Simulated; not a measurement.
# Be₁₂V seen along its three axes

Be₁₂V in the tetragonal space group I4/mmm; a = 7.216 Å and c = 4.143 Å. This is the relaxed structure, by PBE.

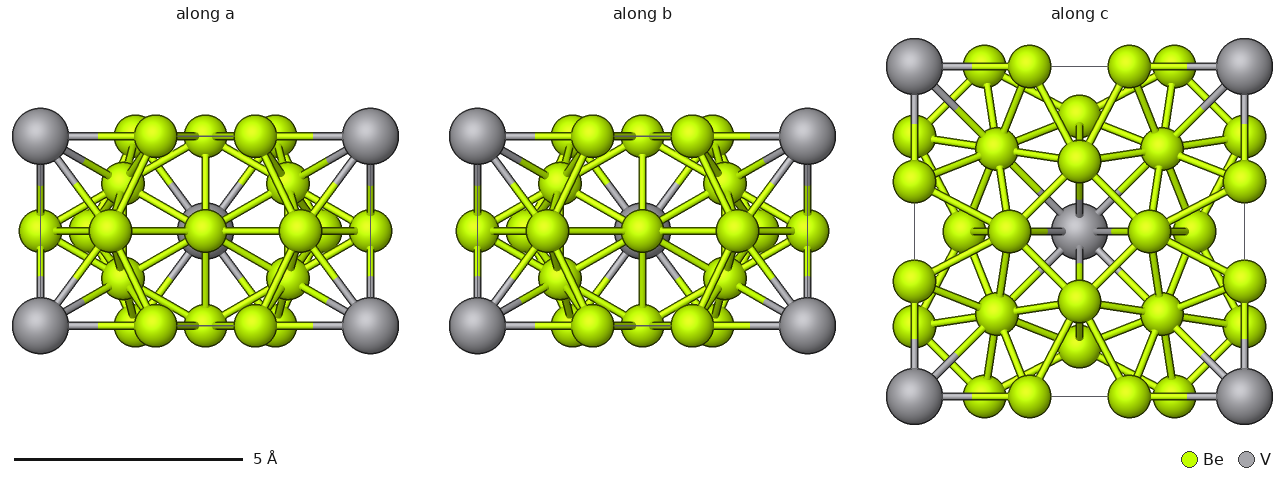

Down c the outline of the cell is a square, 7.22 Å on a side. The other two views show the cell's height c = 4.14 Å.

Atoms that lie behind one another merge in such a view: the 53 balls drawn show at 25 places down a, 25 places down b and 33 places down c.

The structure is taken as given: this run doesn't tell whether it is the form that the compound takes at room conditions.

Cost of the run (cell relaxation, PBE, spin-polarised, Be12V, 13 atoms, k-mesh 8×8×8, cutoff 420 eV): 17 s of wall time on 8 threads of Arm Neoverse V2, shared host.
